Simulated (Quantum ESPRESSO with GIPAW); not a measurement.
# Reading a static ¹⁵N powder pattern: Si₃N₄

Si₃N₄ in the hexagonal space group P6₃/m. GIPAW with PBEsol, as programmed for Quantum ESPRESSO, gave the shielding tensors, after the atoms had been relaxed in the given cell. The plot shows what one of the N sites, N(1), would give in a powder that doesn't spin, from the shielding tensor alone; couplings to other nuclei are left out, and 0.74 ppm of broadening is added. No reference line is used, so all values count from the isotropic shift.

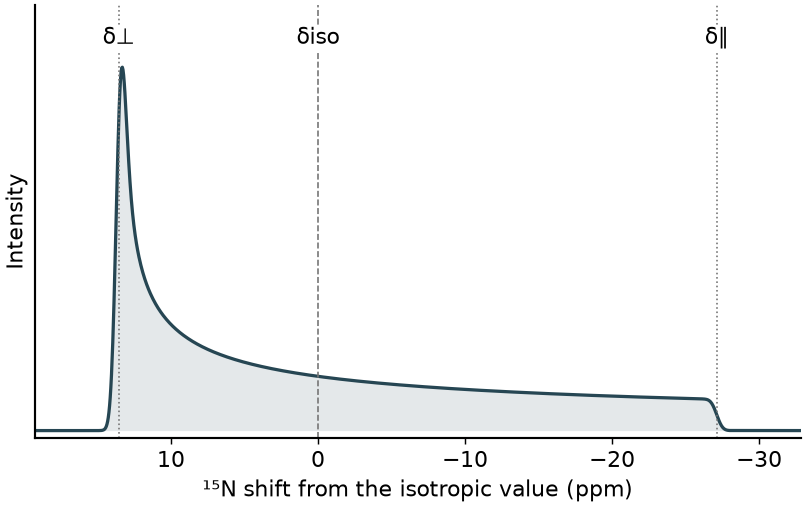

N(1) has three Si at 1.73 Å. Two of the three principal shifts coincide, so the pattern has one high edge at δ⊥ = 13.6 ppm, where the field lies across the unique axis, and runs out at δ∥ = −27.1 ppm, where it lies along it. Far more crystallites have the axis across the field than along it, which is why the edge at δ⊥ is the high one. The span is 40.7 ppm. Fast spinning at the magic angle would gather all this into one line at zero, the mean of the three. The most shielded direction (δ₃₃) stands at right angles to the plane of the three Si neighbours.

Unless a measurement is named, the values are calculated.

Wall times in the study that this comes from, which may hold more runs than are used here (PBEsol, Si3N4, 14 atoms, k-mesh 3×3×7, cutoff 55 Ry), all on 8 MPI ranks of Arm Neoverse V2, shared host:

| program | run | wall time |
| --- | --- | --- |
| Quantum ESPRESSO's pw.x | SCF | 27 s |
| Quantum ESPRESSO's gipaw.x | NMR shieldings | 3.7 min |

Each time is that of one step. Some steps read the files of earlier runs, which need not all be listed here.

[This study's Quantum ESPRESSO runs used a patched development version (8.0dev).]
